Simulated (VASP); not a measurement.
# How PAW data sets and precision settings change a VASP run on SnSe, part 2 of 2

Aim: find what the PAW data sets and precision settings change for SnSe, and what they cost. The series runs use r2SCAN. The start is a cell from a database of measured crystal structures.

VASP 6.6.1, plane waves and PAW; the level of theory is named at each step.

Still holding for the runs below: Spin-orbit coupling is off here; with elements this heavy it splits and shifts levels by tenths of an eV or more.

So far. Step 5 (PAW data sets: GW 64: Sn d GW Se GW): With 20 valence electrons the pressure is -0.61 GPa, +0.13 GPa from the first of the series, after 13 cycles in 38 s. Step 7 (Precision settings: PREC = Low): The series starts at -19.9483 eV an atom and -0.15 GPa, after 13 cycles in 9.8 s.

### 8. Precision settings: PREC = Medium

Level of this step: r2SCAN; plane waves and PAW (Sn_d, Se) (VASP).

File INCAR:

```
SYSTEM = SnSe
PREC = Medium
ENCUT = 400
EDIFF = 1E-06
NELM = 100
ISMEAR = -1
SIGMA = 0.05
LREAL = .FALSE.
ALGO = Normal
METAGGA = R2SCAN
LASPH = .TRUE.
NBANDS = 16
LORBIT = 11
LWAVE = .FALSE.
LCHARG = .FALSE.
KPAR = 2
ISIF = 2
```

File POSCAR:

```
SnSe
1.0
    0.0000000000      3.0100000000      3.0100000000
    3.0100000000      0.0000000000      3.0100000000
    3.0100000000      3.0100000000      0.0000000000
Sn Se
1 1
Direct
    0.0000000000      0.0000000000      0.0000000000
    0.5000000000      0.5000000000      0.5000000000
```

File KPOINTS:

```
Automatic mesh
0
Gamma
6 6 6
0 0 0
```

Potentials, in the order of the species: Sn_d and Se (PBE family, release 64).

Run with:

```bash
mpirun -np 2 vasp_std
```

What it wrote:

```text
[... set-up lines as in an earlier step ...]
 entering main loop
       N       E                     dE             d eps       ncg     rms          rms(c)
DAV:   1     0.861985232983E+02    0.86199E+02   -0.87315E+03   520   0.133E+03
DAV:   2    -0.332574016171E+02   -0.11946E+03   -0.11656E+03   576   0.327E+02
DAV:   3    -0.431360223110E+02   -0.98786E+01   -0.98583E+01   632   0.894E+01
DAV:   4    -0.433451335190E+02   -0.20911E+00   -0.20908E+00   632   0.147E+01
[...]
DAV:  11    -0.398915869479E+02   -0.39377E-04   -0.73566E-05   648   0.751E-02    0.178E-02
DAV:  12    -0.398915840289E+02    0.29190E-05   -0.23455E-05   656   0.688E-02    0.293E-03
DAV:  13    -0.398915837817E+02    0.24722E-06   -0.59043E-07   400   0.949E-03
   1 F= -.39891584E+02 E0= -.39891475E+02  d E =-.217975E-03
```

Elapsed: 14 s, on 2 MPI ranks of Intel Xeon Platinum 8488C (Sapphire Rapids), shared host; peak memory 0.23 GiB; 27 s of CPU time.

OUTCAR, selected parts (step 8):

```text
  Total       -0.1341103     -0.1341103     -0.1341103     -0.0000000     -0.0000000     -0.0000000
  in kB       -3.9395188     -3.9395188     -3.9395188     -0.0000000     -0.0000000     -0.0000000
  external PRESSURE =      -3.9395188 kB  Pullay stress =       0.0000000 kB

 POSITION                                       TOTAL-FORCE (eV/Angst)
 -----------------------------------------------------------------------------------
      0.00000      0.00000      0.00000        -0.000000      0.000000      0.000000
      3.01000      3.01000      3.01000         0.000000     -0.000000     -0.000000
 -----------------------------------------------------------------------------------
    total drift:                               -0.000000      0.000000      0.000000

  FREE ENERGIE OF THE ION-ELECTRON SYSTEM (eV)
  ---------------------------------------------------
  free  energy   TOTEN  =       -39.8915837817 eV

  energy  without entropy=      -39.8913658065  energy(sigma->0) =      -39.89147479

[... 2 parts as in an earlier step ...]

[... 1 further part left out ...]
[key lines of the parts left out:]
E-fermi :   5.9292
```

Against the first of the series the energy moves by +2.54 meV an atom and the pressure by -0.24 GPa, after 13 cycles in 14 s.

### 9. Precision settings: PREC = Normal

INCAR: that of step 8 with these lines changed.

```diff
@@ -1,3 +1,3 @@
 SYSTEM = SnSe
-PREC = Medium
+PREC = Normal
 ENCUT = 400
```

POSCAR is that of step 8.

KPOINTS is that of step 8.

Run with:

```bash
mpirun -np 2 vasp_std
```

What it wrote:

```text
[... set-up lines as in an earlier step ...]
 entering main loop
       N       E                     dE             d eps       ncg     rms          rms(c)
DAV:   1     0.861987278628E+02    0.86199E+02   -0.87314E+03   520   0.133E+03
DAV:   2    -0.332568113702E+02   -0.11946E+03   -0.11656E+03   576   0.327E+02
DAV:   3    -0.431352897960E+02   -0.98785E+01   -0.98582E+01   632   0.894E+01
DAV:   4    -0.433443918231E+02   -0.20910E+00   -0.20907E+00   632   0.147E+01
[...]
DAV:  11    -0.398885049206E+02   -0.39369E-04   -0.73576E-05   648   0.746E-02    0.178E-02
DAV:  12    -0.398885020503E+02    0.28703E-05   -0.23403E-05   664   0.687E-02    0.291E-03
DAV:  13    -0.398885018310E+02    0.21924E-06   -0.59391E-07   400   0.952E-03
   1 F= -.39888502E+02 E0= -.39888393E+02  d E =-.217935E-03
```

Wall time 17 s (2 MPI ranks); peak memory 0.26 GiB.

From OUTCAR (step 9):

```text
  Total       -0.1569383     -0.1569383     -0.1569383      0.0000000      0.0000000      0.0000000
  in kB       -4.6100981     -4.6100981     -4.6100981      0.0000000      0.0000000      0.0000000
  external PRESSURE =      -4.6100981 kB  Pullay stress =       0.0000000 kB

 POSITION                                       TOTAL-FORCE (eV/Angst)
 -----------------------------------------------------------------------------------
      0.00000      0.00000      0.00000         0.000000      0.000000      0.000000
      3.01000      3.01000      3.01000        -0.000000     -0.000000      0.000000
 -----------------------------------------------------------------------------------
    total drift:                                0.000000     -0.000000     -0.000000

  FREE ENERGIE OF THE ION-ELECTRON SYSTEM (eV)
  ---------------------------------------------------
  free  energy   TOTEN  =       -39.8885018310 eV

  energy  without entropy=      -39.8882838959  energy(sigma->0) =      -39.88839286

[... 2 parts as in an earlier step ...]

[... 1 further part left out ...]
[key lines of the parts left out:]
E-fermi :   5.9282
```

Against the first of the series the energy moves by +4.09 meV an atom and the pressure by -0.31 GPa, after 13 cycles in 17 s.

### 10. Precision settings: PREC = Single

INCAR: that of step 9 with these lines changed.

```diff
@@ -1,3 +1,3 @@
 SYSTEM = SnSe
-PREC = Normal
+PREC = Single
 ENCUT = 400
```

POSCAR is that of step 9.

KPOINTS is that of step 9.

Run with:

```bash
mpirun -np 2 vasp_std
```

What it wrote:

```text
[... set-up lines as in an earlier step ...]
 entering main loop
       N       E                     dE             d eps       ncg     rms          rms(c)
DAV:   1     0.861990575135E+02    0.86199E+02   -0.87315E+03   520   0.133E+03
DAV:   2    -0.332566206660E+02   -0.11946E+03   -0.11656E+03   576   0.327E+02
DAV:   3    -0.431351795416E+02   -0.98786E+01   -0.98583E+01   632   0.894E+01
DAV:   4    -0.433442843916E+02   -0.20910E+00   -0.20908E+00   632   0.147E+01
[...]
DAV:  11    -0.398890064044E+02   -0.39573E-04   -0.74180E-05   648   0.751E-02    0.178E-02
DAV:  12    -0.398890035601E+02    0.28443E-05   -0.23687E-05   656   0.690E-02    0.293E-03
DAV:  13    -0.398890033051E+02    0.25503E-06   -0.60014E-07   400   0.969E-03
   1 F= -.39889003E+02 E0= -.39888893E+02  d E =-.219954E-03
```

Run time: 25 s. Hardware: 2 MPI ranks; peak memory 0.23 GiB; 49 s of CPU time.

OUTCAR, selected parts (step 10):

```text
  Total       -0.1395199     -0.1395199     -0.1395199      0.0000000     -0.0000000     -0.0000000
  in kB       -4.0984272     -4.0984272     -4.0984272      0.0000000     -0.0000000     -0.0000000
  external PRESSURE =      -4.0984272 kB  Pullay stress =       0.0000000 kB

 POSITION                                       TOTAL-FORCE (eV/Angst)
 -----------------------------------------------------------------------------------
      0.00000      0.00000      0.00000        -0.000000      0.000000     -0.000000
      3.01000      3.01000      3.01000         0.000000     -0.000000      0.000000
 -----------------------------------------------------------------------------------
    total drift:                               -0.000000     -0.000000     -0.000000

  FREE ENERGIE OF THE ION-ELECTRON SYSTEM (eV)
  ---------------------------------------------------
  free  energy   TOTEN  =       -39.8890033051 eV

  energy  without entropy=      -39.8887833510  energy(sigma->0) =      -39.88889333

[... 2 parts as in an earlier step ...]

[... 1 further part left out ...]
[key lines of the parts left out:]
E-fermi :   5.9280
```

Against the first of the series the energy moves by +3.84 meV an atom and the pressure by -0.26 GPa, after 13 cycles in 25 s.

### 11. Precision settings: PREC = Accurate

INCAR: that of step 10 with these lines changed.

```diff
@@ -1,3 +1,3 @@
 SYSTEM = SnSe
-PREC = Single
+PREC = Accurate
 ENCUT = 400
```

POSCAR is that of step 10.

KPOINTS is that of step 10.

Run with:

```bash
mpirun -np 2 vasp_std
```

What it wrote:

```text
[... set-up lines as in an earlier step ...]
 entering main loop
       N       E                     dE             d eps       ncg     rms          rms(c)
[... 13 cycles as in an earlier step ...]
   1 F= -.39888542E+02 E0= -.39888434E+02  d E =-.217907E-03
```

Elapsed: 29 s, on 2 MPI ranks; peak memory 0.29 GiB; 56 s of CPU time.

Parts of OUTCAR (step 11):

```text
[... 6 parts as in an earlier step ...]

[... 1 further part left out ...]
[key lines of the parts left out:]
E-fermi :   5.9281
```

Against the first of the series the energy moves by +4.07 meV an atom and the pressure by -0.31 GPa, after 13 cycles in 29 s.

### 12. Precision settings: LREAL = Auto

INCAR: that of step 11 with these lines changed.

```diff
@@ -7,3 +7,3 @@
 SIGMA = 0.05
-LREAL = .FALSE.
+LREAL = Auto
 ALGO = Normal
```

POSCAR is that of step 11.

KPOINTS is that of step 11.

Run with:

```bash
mpirun -np 2 vasp_std
```

What it wrote:

```text
[banner, memory and clock lines left out]
running    2 mpi-ranks, on    1 nodes
[...]
|                                                                             |
|               ----> ADVICE to this user running VASP <----                  |
|                                                                             |
|     You have a (more or less) 'small supercell' and for smaller cells       |
|     it is recommended to use the reciprocal-space projection scheme!        |
|     The real-space optimization is not efficient for small cells and it     |
|     is also less accurate ...                                               |
|     Therefore, set LREAL=.FALSE. in the INCAR file.                         |
|                                                                             |

 [... a notice as in an earlier step ...]

 LDA part: xc-table for (None), standard interpolation
 POSCAR, INCAR and KPOINTS ok, starting setup
[...]
entering main loop
       N       E                     dE             d eps       ncg     rms          rms(c)
DAV:   1     0.861986860058E+02    0.86199E+02   -0.87314E+03   520   0.133E+03
DAV:   2    -0.332571650218E+02   -0.11946E+03   -0.11656E+03   576   0.327E+02
DAV:   3    -0.431359024494E+02   -0.98787E+01   -0.98584E+01   632   0.894E+01
DAV:   4    -0.433450069771E+02   -0.20910E+00   -0.20908E+00   632   0.147E+01
[...]
DAV:  11    -0.398892823812E+02   -0.39377E-04   -0.73587E-05   648   0.747E-02    0.178E-02
DAV:  12    -0.398892795125E+02    0.28687E-05   -0.23400E-05   664   0.687E-02    0.291E-03
DAV:  13    -0.398892793044E+02    0.20802E-06   -0.59451E-07   400   0.953E-03
   1 F= -.39889279E+02 E0= -.39889170E+02  d E =-.218043E-03
```

Wall time 35 s (2 MPI ranks); peak memory 0.3 GiB.

From OUTCAR (step 12):

```text
  Total       -0.1435335     -0.1435335     -0.1435335      0.0000000      0.0000000      0.0000000
  in kB       -4.2163291     -4.2163291     -4.2163291      0.0000000      0.0000000      0.0000000
  external PRESSURE =      -4.2163291 kB  Pullay stress =       0.0000000 kB

  FREE ENERGIE OF THE ION-ELECTRON SYSTEM (eV)
  ---------------------------------------------------
  free  energy   TOTEN  =       -39.8892793044 eV

  energy  without entropy=      -39.8890612617  energy(sigma->0) =      -39.88917028

[... 3 parts as in an earlier step ...]

[... 1 further part left out ...]
[key lines of the parts left out:]
E-fermi :   5.9282
```

Against PREC = Accurate, on which this run builds, the energy moves by -0.37 meV an atom and the pressure by +0.04 GPa, after 13 cycles in 35 s.

### 13. Precision settings: ADDGRID on

INCAR: that of step 12 with these lines changed.

```diff
@@ -7,3 +7,3 @@
 SIGMA = 0.05
-LREAL = Auto
+LREAL = .FALSE.
 ALGO = Normal
@@ -17 +17,2 @@
 ISIF = 2
+ADDGRID = .TRUE.
```

POSCAR is that of step 12.

KPOINTS is that of step 12.

Run with:

```bash
mpirun -np 2 vasp_std
```

What it wrote:

```text
[... set-up lines as in an earlier step ...]
 entering main loop
       N       E                     dE             d eps       ncg     rms          rms(c)
DAV:   1     0.861988504392E+02    0.86199E+02   -0.87314E+03   520   0.133E+03
DAV:   2    -0.332567227809E+02   -0.11946E+03   -0.11656E+03   576   0.327E+02
DAV:   3    -0.431352009414E+02   -0.98785E+01   -0.98582E+01   632   0.894E+01
DAV:   4    -0.433443008079E+02   -0.20910E+00   -0.20907E+00   632   0.147E+01
[...]
DAV:  11    -0.398885919680E+02   -0.39406E-04   -0.73610E-05   648   0.746E-02    0.178E-02
DAV:  12    -0.398885891042E+02    0.28637E-05   -0.23404E-05   664   0.687E-02    0.293E-03
DAV:  13    -0.398885888958E+02    0.20842E-06   -0.59451E-07   400   0.953E-03
   1 F= -.39888589E+02 E0= -.39888480E+02  d E =-.217902E-03
```

Run time: 29 s. Hardware: 2 MPI ranks; peak memory 0.42 GiB.

From OUTCAR (step 13):

```text
  Total       -0.1569336     -0.1569336     -0.1569336      0.0000000     -0.0000000      0.0000000
  in kB       -4.6099586     -4.6099586     -4.6099586      0.0000000     -0.0000000      0.0000000
  external PRESSURE =      -4.6099586 kB  Pullay stress =       0.0000000 kB

 POSITION                                       TOTAL-FORCE (eV/Angst)
 -----------------------------------------------------------------------------------
      0.00000      0.00000      0.00000        -0.000000      0.000000     -0.000000
      3.01000      3.01000      3.01000         0.000000     -0.000000      0.000000
 -----------------------------------------------------------------------------------
    total drift:                               -0.000000      0.000000      0.000000

  FREE ENERGIE OF THE ION-ELECTRON SYSTEM (eV)
  ---------------------------------------------------
  free  energy   TOTEN  =       -39.8885888958 eV

  energy  without entropy=      -39.8883709936  energy(sigma->0) =      -39.88847994

[... 2 parts as in an earlier step ...]

[... 1 further part left out ...]
[key lines of the parts left out:]
E-fermi :   5.9281
```

Against PREC = Accurate, on which this run builds, the energy moves by -0.02 meV an atom while the pressure stays within 0.01 GPa, after 13 cycles in 29 s.

### 14. Precision settings: LASPH on

INCAR: that of step 13 with these lines changed.

```diff
@@ -17,2 +17 @@
 ISIF = 2
-ADDGRID = .TRUE.
```

POSCAR is that of step 13.

KPOINTS is that of step 13.

Run with:

```bash
mpirun -np 2 vasp_std
```

What it wrote:

```text
[... set-up lines as in an earlier step ...]
 entering main loop
       N       E                     dE             d eps       ncg     rms          rms(c)
[... 13 cycles as in an earlier step ...]
   1 F= -.39888542E+02 E0= -.39888434E+02  d E =-.217907E-03
```

Elapsed: 29 s, on 2 MPI ranks; peak memory 0.29 GiB; 55 s of CPU time.

From OUTCAR (step 14):

```text
[... 6 parts as in an earlier step ...]

[... 1 further part left out ...]
[key lines of the parts left out:]
E-fermi :   5.9281
```

LASPH is on in all runs of this series, so this run repeats PREC = Accurate.

### 15. The precision settings series as a table

This step: convergence of r2SCAN results with the precision; plane waves and PAW (VASP 6.6.1).

No new run; the numbers come from the runs before.

Differences are taken from the run with PREC = Normal. Results of the series, by row:

| setting | status | energy less the reference (meV/atom) | pressure (GPa) | gap (eV) | SCF cycles | wall time (s) |
| --- | --- | --- | --- | --- | --- | --- |
| PREC = Low | converged | -4.086 | -0.1536 | 0.4544 | 13 | 9.8 |
| PREC = Medium | converged | -1.541 | -0.394 | 0.4535 | 13 | 14 |
| PREC = Normal | converged | 0 | -0.461 | 0.4535 | 13 | 16.6 |
| PREC = Single | converged | -0.2502 | -0.4098 | 0.4524 | 13 | 25 |
| PREC = Accurate | converged | -0.02034 | -0.4587 | 0.4535 | 13 | 29 |
| LREAL = Auto | converged | -0.3887 | -0.4216 | 0.4535 | 13 | 35 |
| ADDGRID = .TRUE. | converged | -0.04354 | -0.461 | 0.4535 | 13 | 29 |
| LASPH = .TRUE. | converged | -0.02034 | -0.4587 | 0.4535 | 13 | 29 |

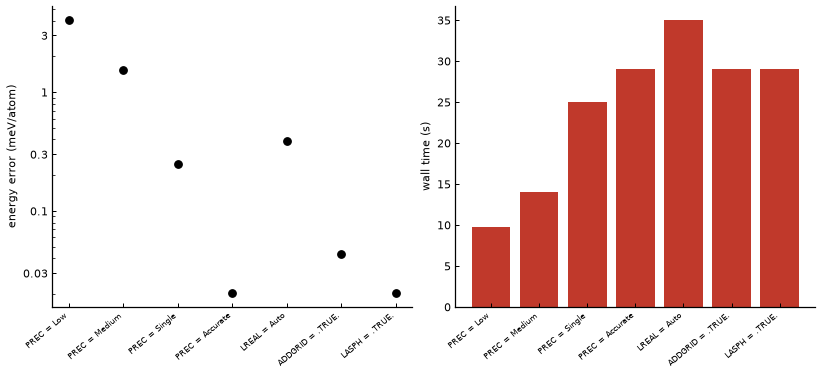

The energy error in size, against the reference run (errors under 0.01 are drawn at 0.01), and the wall time by setting.

### 16. Results

| Quantity | Value |
| --- | --- |
| spread of the pressure over the PAW data sets | 0.282 GPa |
| spread of the pressure over the precision settings | 0.307 GPa |
| spread of the energy over the precision settings | 4.09 meV/atom |

The choice of data set moves the pressure between -0.74 GPa (minimal 64: Sn Se) and -0.46 GPa (recommended 64: Sn_d Se); all ran at 400 eV. Among the precision settings, PREC = Low moves the energy most against PREC = Accurate (-4.1 meV an atom), and PREC = Low the pressure (+0.31 GPa). The fastest converged run is PREC = Low, at 9.8 s against 29 s; on a shared host such times are rough. LREAL = Auto is slower here: projection in real space pays only in large cells. Data sets differ in their zero of energy, so energies are not compared. Forces vanish by symmetry in this cell, so the series can't test them.

[Lines on the potential files, build, host, timing and source positions are cut from VASP's logs without a mark.]

[Logs are printed without paths, hosts, clocks, repeated set-up lines and the standing remarks that a program may print on its own settings, such as how far it seeks lower states.]

[Hosts, paths, dates, database ids (printed as entryN), source tags and the programs' standing remarks are cut or masked in the printed files.]

[A measured line is paired with the nearest computed mode of its activity, which favours agreement.]

[In band tables of VASP the shares of atoms and orbitals are scaled to a sum of 1 inside the atoms' spheres.]
